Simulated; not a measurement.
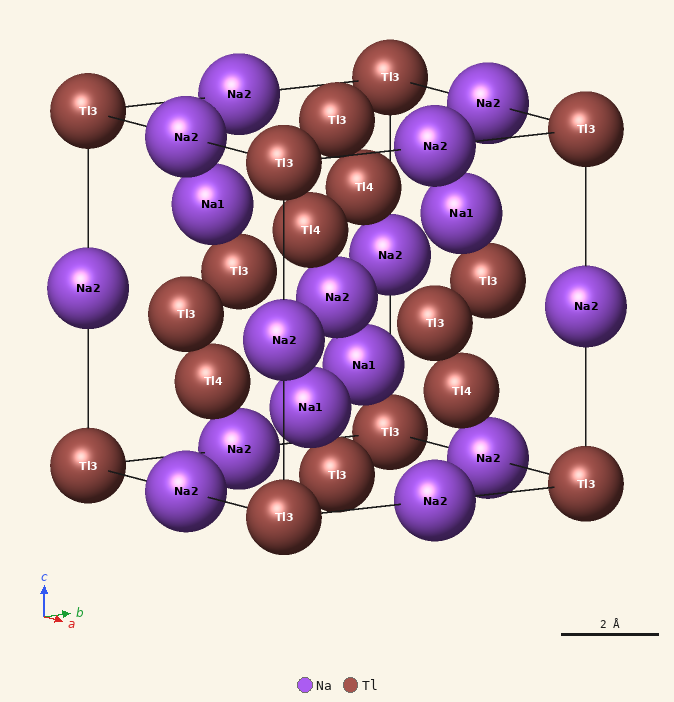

**Figure 1.** The starting structure (spheres-only view of the cell 4 times as large as that of the calculation, set on its symmetry axes, seen at an oblique angle; atoms are numbered from 1 in the order of the input). An atom can appear more than once, as a periodic image.

**Molecular dynamics, with input and output: NaTl (part 1 of 2)**

The run: molecular dynamics of NaTl (4 atoms in the cell). Method and program: DFT, PBE, PAW with the program's default frozen-core files, scalar-relativistic, no spin polarisation.

The structure derives from an entry of the Crystallography Open Database. It belongs to a series of runs on one base structure; here: 15 steps of 3.0 fs from 800 K. Figures and captions count atoms from 1; the log counts them from 0 in places.

## Input
```yaml
crystal:
  lattice:
    - [0.0, 3.731, 3.731]
    - [3.731, 0.0, 3.731]
    - [3.731, 3.731, 0.0]
  atoms:
    - { symbol: Na, position: [0.75, 0.75, 0.75] }
    - { symbol: Na, position: [0.5, 0.5, 0.5] }
    - { symbol: Tl, position: [0.0, 0.0, 0.0] }
    - { symbol: Tl, position: [0.25, 0.25, 0.25] }
kpoints:
  mp_grid: { grid: [5, 5, 5] }
scf:
  occupations: { method: fermi_dirac, width: 0.08 }
hamiltonian:
  xc: pbe
  pseudopotentials: { kind: paw }
output:
  forces: true
  stress: true
md:
  timestep: 3.0
  n_steps: 15
  ensemble: nve
  temperature: 800
  initial_velocities: maxwell_boltzmann
  seed: 752971
```

Launched with:
```bash
dft run input.yaml --threads 2 --pin off --max-ram 6144MiB --backend cpu --events-out ev --progress --plain --runs-dir out
```

## Output
```
Warning: md: disabling space-group detection — thermal motion breaks the input geometry's symmetry, so no spatial operation reduces the k-mesh or symmetrises the density; time reversal is kept, so that k and −k are solved as one point where they differ and the mesh holds both, and exact exchange and, on two spinor components, a DFT+U term hold to it where the run has them: on two components no moment then forms, and a state that bears one, which a typed moment (crystal.atoms[].spin; refused beside efield: under a hybrid functional) reaches, can lie lower, under hf by electronvolts; crystal.symmetry.detect: false (a key that needs symmetry detection or time reversal refuses this as the deck is read) with time_reversal: false beside it drops time reversal too
Warning: output.stress: scf.convergence.dr2_threshold = 4e-9 eV (the default of an md: trajectory) is looser than the 4e-10 eV advised for a printed stress (1e-10 eV for each atom of the cell: 4). What an SCF threshold leaves in a stress goes as its square root, and in the free energy as the threshold itself, and one threshold admits the most on a small cell: of the crystals measured, under no hybrid functional and no lock of the moments, on runs that ended without the residual-converged pass, on stresses that held no estimate of that error, the worst erred by over 100 MPa in a component at 1e-7 eV an atom and by under 5 at 1e-10. Set scf.convergence.dr2_threshold to 4e-10 eV or tighter. The threshold is an SCF's pass mark: one that does not reach it within its budget of iterations ends unconverged, or closes short of it on a stop that the run arms, and scf.convergence.dr2_threshold's page says what that costs each kind of run
Engine: dft, x86_64-unknown-linux-gnu
Pseudopotentials: kind: paw
Pseudopotential: Na, paw, valence charge 9, recommended cutoff 420 eV (normal), Na.paw
Pseudopotential: Tl, paw, valence charge 13, recommended cutoff 420 eV (normal), Tl.paw
Functional definition: PBE
  parameter kappa = 0.804
  parameter beta = 0.06672455060314922
  exchange = pbe_x(kappa = kappa, mu = beta*pi^2/3)
  correlation = pbe_c(beta = beta)
Crystal: 4 atoms, lattice volume = 103.874 Å³
Basis set: ecut = 420 eV, 2085 PW (Γ), exchange–correlation on 72×72×72 points (8 copies of the dense FFT grid, shifted against one another)
Bands: 27, of which v1, the nominal top of the filled ones, is band 22 counted from 1 (21 counted from 0)
Symmetry: 1 space group operations
k-points: 63 of 125 (time reversal used)
Non-local potential: Na, projectors of the file, l = 0: 3, l = 1: 2, l = 2: 1
Non-local potential: Tl, projectors of the file, l = 0: 2, l = 1: 2, l = 2: 2, l = 3: 1
PAW form: soft (Blöchl's): semilocal exchange-correlation on the pseudo side does not see the compensation charge
PAW one-centre angular grid: Na, 110 points (default); XC on 64 Gauss nodes
PAW one-centre angular grid: Tl, 590 points (default); XC on 64 Gauss nodes
Initial density: superposition of atomic densities (neutral atoms: chi_scale 0, normalization atom), corrected by the library's trained network
Initial wavefunctions: pseudopotential atomic-orbital guess
Functional: x = pbe(κ = 0.804, μ = 0.2195149727645171), c = pbe(β = 0.06672455060314922)
SCF iter   1: F=—  HF=-25861.524453 eV  |F-HF|=—  |Δ(HF+E_count)|=         —  Δρ=7.34e-4  dr2=1.49e-3  ethr=1.77e-3  ⟨swp⟩=6.0  Hψ=6970  notcnv=0
preconditioner: auto → none  [insulator: Δε(μ)=0.256 eV  Ē_g=12.330 eV  σ=0.080 eV  W_gap=0.56  n_scr=14 (ndim 8)  ℏωp=19.3 eV  f_vac=0.000  D(μ)=1.54/eV (n_scr^D=8)  ε∞_Penn≈3.4]
SCF iter   2: F=—  HF=-25861.520574 eV  |F-HF|=—  |Δ(HF+E_count)|=   3.88e-3  Δρ=4.51e-4  dr2=1.68e-4  ethr=3.38e-6  ⟨swp⟩=2.0  Hψ=3576  notcnv=0
SCF iter   3: F=—  HF=-25861.520585 eV  |F-HF|=—  |Δ(HF+E_count)|=   1.13e-5  Δρ=1.09e-4  dr2=1.48e-5  ethr=3.82e-7  ⟨swp⟩=2.0  Hψ=2893  notcnv=0
SCF iter   4: F=—  HF=-25861.520620 eV  |F-HF|=—  |Δ(HF+E_count)|=   3.45e-5  Δρ=3.95e-5  dr2=7.31e-7  ethr=3.36e-8  ⟨swp⟩=3.0  Hψ=2790  notcnv=0
SCF iter   5: F=—  HF=-25861.520622 eV  |F-HF|=—  |Δ(HF+E_count)|=   2.88e-6  Δρ=1.64e-5  dr2=1.24e-7  ethr=1.66e-9  ⟨swp⟩=2.0  Hψ=3130  notcnv=0
SCF iter   6: F=—  HF=-25861.520622 eV  |F-HF|=—  |Δ(HF+E_count)|=   7.66e-8  Δρ=5.01e-6  dr2=1.56e-8  ethr=2.82e-10  ⟨swp⟩=2.0  Hψ=2938  notcnv=0
SCF iter   7: F=-25861.520622 eV  HF=-25861.520622 eV  |F-HF|=3.93e-10  |Δ(HF+E_count)|=   8.03e-9  Δρ=7.68e-7  dr2=5.39e-10  ethr=9.09e-12  ⟨swp⟩=4.0  Hψ=5965  notcnv=0
SCF 1 converged in 7 iterations: F = -25861.520622 eV  dr2 = 5.39e-10
  greatest PAW one-centre occupation: 0.999 electrons in one spin orbital (limit 2), on the Na atom at site 1 (counted from 0), in its partial waves of l = 0
md step     0: t =     0.00 fs  T =   800.0 K  F+E_penalty+E_count = -25861.52062231 eV  E_kin = 0.310224 eV  conserved = -25861.21039831 eV  P_inst = 2.5586 GPa  (7 SCF iters)
Initial density: handed on by an earlier stage of this run
Initial wavefunctions: those handed on with the density
iter 1 solved again at ethr=2.19e-6 eV; its pass at ethr=3.10e-3 eV (dr2=9.65e-4 eV) is discarded
SCF iter   1: F=—  HF=-25861.519902 eV  |F-HF|=—  |Δ(HF+E_count)|=         —  Δρ=1.03e-3  dr2=9.14e-4  ethr=2.19e-6  ⟨swp⟩=2.6  Hψ=9878  notcnv=0
preconditioner: auto → Kerker (q_TF=auto, 2.364 Å⁻¹)  [metal: Δε(μ)=0.215 eV  Ē_g=12.349 eV  σ=0.080 eV  W_gap=0.48  n_scr=14 (ndim 8)  ℏωp=19.3 eV  f_vac=0.000  D(μ)=1.53/eV (n_scr^D=8)]
SCF iter   2: F=—  HF=-25861.519680 eV  |F-HF|=—  |Δ(HF+E_count)|=   2.22e-4  Δρ=5.90e-4  dr2=3.80e-4  ethr=2.08e-6  ⟨swp⟩=1.0  Hψ=1701  notcnv=0
SCF iter   3: F=—  HF=-25861.519519 eV  |F-HF|=—  |Δ(HF+E_count)|=   1.61e-4  Δρ=8.97e-5  dr2=1.87e-5  ethr=8.64e-7  ⟨swp⟩=2.0  Hψ=2964  notcnv=0
SCF iter   4: F=—  HF=-25861.519534 eV  |F-HF|=—  |Δ(HF+E_count)|=   1.45e-5  Δρ=2.82e-5  dr2=8.54e-7  ethr=4.25e-8  ⟨swp⟩=2.0  Hψ=1929  notcnv=0
SCF iter   5: F=—  HF=-25861.519536 eV  |F-HF|=—  |Δ(HF+E_count)|=   2.51e-6  Δρ=1.13e-5  dr2=1.12e-7  ethr=1.94e-9  ⟨swp⟩=2.0  Hψ=3088  notcnv=0
SCF iter   6: F=—  HF=-25861.519536 eV  |F-HF|=—  |Δ(HF+E_count)|=   4.18e-8  Δρ=3.91e-6  dr2=2.09e-8  ethr=2.54e-10  ⟨swp⟩=2.0  Hψ=3078  notcnv=0
SCF iter   7: F=-25861.519536 eV  HF=-25861.519536 eV  |F-HF|=5.60e-10  |Δ(HF+E_count)|=   1.46e-8  Δρ=8.68e-7  dr2=9.71e-10  ethr=9.09e-12  ⟨swp⟩=4.1  Hψ=6168  notcnv=0
SCF 2 converged in 7 iterations: F = -25861.519536 eV  dr2 = 9.71e-10
md step     1: t =     3.00 fs  T =   797.2 K  F+E_penalty+E_count = -25861.51953631 eV  E_kin = 0.309139 eV  conserved = -25861.21039692 eV  P_inst = 2.5621 GPa  (7 SCF iters)
[... from here on the SCF iterations and repeated set-up lines of each step are left out, up to the last step ...]
SCF 3 converged in 7 iterations: F = -25861.516301 eV  dr2 = 1.11e-9
md step     2: t =     6.00 fs  T =   788.9 K  F+E_penalty+E_count = -25861.51630093 eV  E_kin = 0.305908 eV  conserved = -25861.21039320 eV  P_inst = 2.5726 GPa  (7 SCF iters)
SCF 4 converged in 7 iterations: F = -25861.510981 eV  dr2 = 2.05e-9
md step     3: t =     9.00 fs  T =   775.2 K  F+E_penalty+E_count = -25861.51098068 eV  E_kin = 0.300594 eV  conserved = -25861.21038702 eV  P_inst = 2.5900 GPa  (7 SCF iters)
SCF 5 converged in 7 iterations: F = -25861.503681 eV  dr2 = 2.41e-9
md step     4: t =    12.00 fs  T =   756.4 K  F+E_penalty+E_count = -25861.50368089 eV  E_kin = 0.293303 eV  conserved = -25861.21037839 eV  P_inst = 2.6138 GPa  (7 SCF iters)
SCF 6 converged in 4 iterations: F = -25861.494548 eV  dr2 = 1.05e-9
md step     5: t =    15.00 fs  T =   732.8 K  F+E_penalty+E_count = -25861.49454761 eV  E_kin = 0.284180 eV  conserved = -25861.21036735 eV  P_inst = 2.6437 GPa  (4 SCF iters)
SCF 7 converged in 3 iterations: F = -25861.483767 eV  dr2 = 2.20e-9
md step     6: t =    18.00 fs  T =   705.1 K  F+E_penalty+E_count = -25861.48376703 eV  E_kin = 0.273413 eV  conserved = -25861.21035391 eV  P_inst = 2.6790 GPa  (3 SCF iters)
SCF 8 converged in 3 iterations: F = -25861.471564 eV  dr2 = 1.17e-9
md step     7: t =    21.00 fs  T =   673.6 K  F+E_penalty+E_count = -25861.47156374 eV  E_kin = 0.261226 eV  conserved = -25861.21033822 eV  P_inst = 2.7191 GPa  (3 SCF iters)
SCF 9 converged in 3 iterations: F = -25861.458198 eV  dr2 = 1.92e-9
md step     8: t =    24.00 fs  T =   639.2 K  F+E_penalty+E_count = -25861.45819759 eV  E_kin = 0.247877 eV  conserved = -25861.21032065 eV  P_inst = 2.7632 GPa  (3 SCF iters)
SCF 10 converged in 3 iterations: F = -25861.443959 eV  dr2 = 2.73e-9
md step     9: t =    27.00 fs  T =   602.6 K  F+E_penalty+E_count = -25861.44395887 eV  E_kin = 0.233657 eV  conserved = -25861.21030151 eV  P_inst = 2.8104 GPa  (3 SCF iters)
SCF 11 converged in 7 iterations: F = -25861.429162 eV  dr2 = 1.92e-9
md step    10: t =    30.00 fs  T =   564.4 K  F+E_penalty+E_count = -25861.42916159 eV  E_kin = 0.218880 eV  conserved = -25861.21028128 eV  P_inst = 2.8600 GPa  (7 SCF iters)
SCF 12 converged in 3 iterations: F = -25861.414135 eV  dr2 = 3.28e-9
md step    11: t =    33.00 fs  T =   525.7 K  F+E_penalty+E_count = -25861.41413488 eV  E_kin = 0.203874 eV  conserved = -25861.21026072 eV  P_inst = 2.9111 GPa  (3 SCF iters)
SCF 13 converged in 4 iterations: F = -25861.399213 eV  dr2 = 4.46e-10
md step    12: t =    36.00 fs  T =   487.3 K  F+E_penalty+E_count = -25861.39921275 eV  E_kin = 0.188972 eV  conserved = -25861.21024051 eV  P_inst = 2.9628 GPa  (4 SCF iters)
SCF 14 converged in 3 iterations: F = -25861.384723 eV  dr2 = 2.01e-9
md step    13: t =    39.00 fs  T =   450.0 K  F+E_penalty+E_count = -25861.38472253 eV  E_kin = 0.174501 eV  conserved = -25861.21022142 eV  P_inst = 3.0144 GPa  (3 SCF iters)
SCF 15 converged in 3 iterations: F = -25861.370973 eV  dr2 = 7.18e-10
md step    14: t =    42.00 fs  T =   414.6 K  F+E_penalty+E_count = -25861.37097289 eV  E_kin = 0.160769 eV  conserved = -25861.21020424 eV  P_inst = 3.0650 GPa  (3 SCF iters)
iter 1 solved again at ethr=4.70e-7 eV; its pass at ethr=3.10e-3 eV (dr2=2.07e-4 eV) is discarded
SCF iter   1: F=—  HF=-25861.358322 eV  |F-HF|=—  |Δ(HF+E_count)|=         —  Δρ=5.08e-4  dr2=1.98e-4  ethr=4.70e-7  ⟨swp⟩=2.7  Hψ=9498  notcnv=0
preconditioner: auto → Kerker (q_TF=auto, 2.364 Å⁻¹)  [metal: Δε(μ)=0.016 eV  Ē_g=12.374 eV  σ=0.080 eV  W_gap=0.05  n_scr=14 (ndim 8)  ℏωp=19.3 eV  f_vac=0.000  D(μ)=1.59/eV (n_scr^D=8)]
SCF iter   2: F=—  HF=-25861.358281 eV  |F-HF|=—  |Δ(HF+E_count)|=   4.17e-5  Δρ=2.92e-4  dr2=7.83e-5  ethr=4.50e-7  ⟨swp⟩=1.0  Hψ=1701  notcnv=0
SCF iter   3: F=—  HF=-25861.358239 eV  |F-HF|=—  |Δ(HF+E_count)|=   4.18e-5  Δρ=3.84e-5  dr2=2.85e-6  ethr=1.78e-7  ⟨swp⟩=2.9  Hψ=2932  notcnv=0
SCF iter   4: F=—  HF=-25861.358242 eV  |F-HF|=—  |Δ(HF+E_count)|=   3.00e-6  Δρ=9.81e-6  dr2=2.40e-7  ethr=6.47e-9  ⟨swp⟩=2.0  Hψ=1941  notcnv=0
SCF iter   5: F=—  HF=-25861.358242 eV  |F-HF|=—  |Δ(HF+E_count)|=   2.74e-8  Δρ=3.75e-6  dr2=2.43e-8  ethr=5.46e-10  ⟨swp⟩=2.4  Hψ=2960  notcnv=0
SCF iter   6: F=-25861.358242 eV  HF=-25861.358242 eV  |F-HF|=5.28e-10  |Δ(HF+E_count)|=   6.49e-9  Δρ=1.52e-6  dr2=3.76e-9  ethr=9.09e-12  ⟨swp⟩=4.0  Hψ=6154  notcnv=0
SCF 16 converged in 6 iterations: F = -25861.358242 eV  dr2 = 3.76e-9
md step    15: t =    45.00 fs  T =   381.8 K  F+E_penalty+E_count = -25861.35824184 eV  E_kin = 0.148052 eV  conserved = -25861.21018961 eV  P_inst = 3.1139 GPa  (6 SCF iters)
```

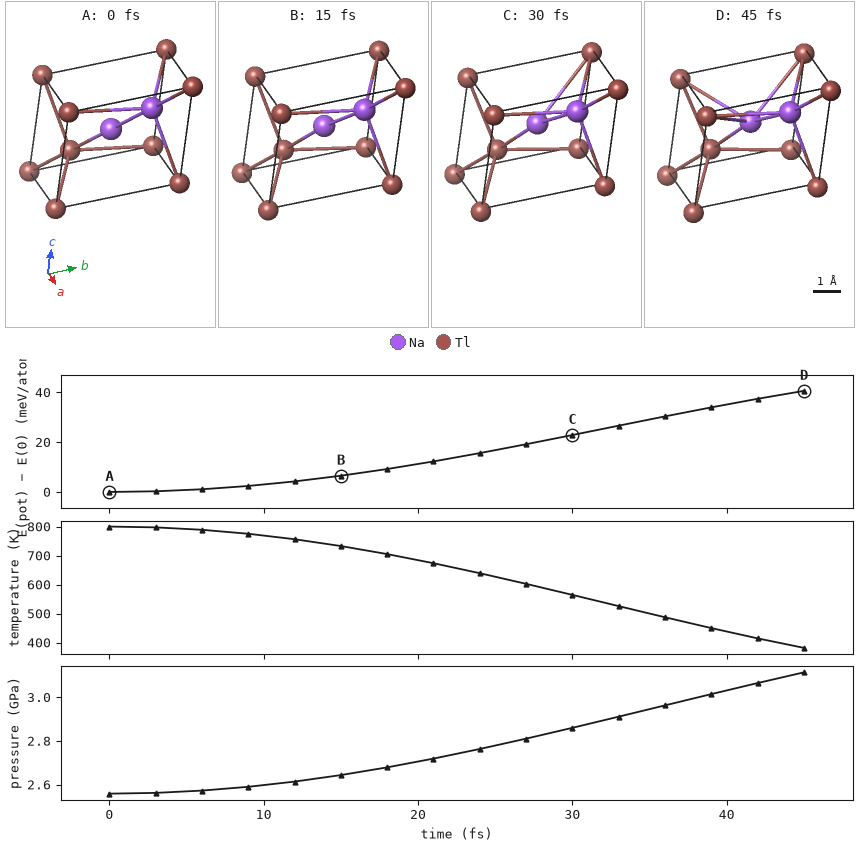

**Figure 2.** Frames of the molecular dynamics (ball-and-stick, reduced simulation cell, seen slightly off an axis) above the curves, on which the letters mark them. The trajectory kept here has 16 frames over 45 fs. The temperature starts at 800 K, ranges from 382 to 800 K and averages 508 K over the second half. The potential energy ends 40.6 meV/atom above its first value. The conserved quantity stays within 0.052 meV/atom. With the common drift removed, the root-mean-square displacement is 0.20 Å.

```
SCF converged after 6 iterations
Free energy (F): -25861.358242 eV
Harris-Foulkes:  -25861.358242 eV  (|F-HF|=5.28e-10)
Internal energy: -25861.325459 eV  (E = F + TS)
E sigma→0 (E₀):  -25861.341851 eV
Entropy (-TS):   -0.032782 eV (-8.196 meV/atom)
Fermi energy:    7.716124 eV
--- Per-component energies (eV) ---
  E_band       = -436.541809
  E_kinetic    = 911.735373
  E_local      = -4418.837783  (includes V_loc(G=0)·N_el)
  E_nonlocal   = 863.862210
  E_hartree    = 1609.860675
  E_xc         = -539.676744
  E_vxc        = -385.250828  (∫ρ·V_xc dr)
  E_paw        = -20856.233501  (= ΣΔE_a)
  E_vpaw       = -627.770638  (= ΣTr[D̂ρ^β])
  E_aug_tail   = 0.000003  (compensation charges beyond the density's cutoff)
  E_ewald      = -3432.035692
  E_smearing   = -0.032782  (= −TS)
  E_closure    = 0.000000  (closes the sum)
  Σ components = -25861.358242   (vs F -25861.358242, Δ=0.00e0)
```

The run behind this (4 atoms in its input) needed 63 s on 2 threads of Intel Xeon Platinum 8124M (Skylake/Cascade Lake), with a peak memory of 0.57 GiB. The host was shared with other jobs. The program was a development build.
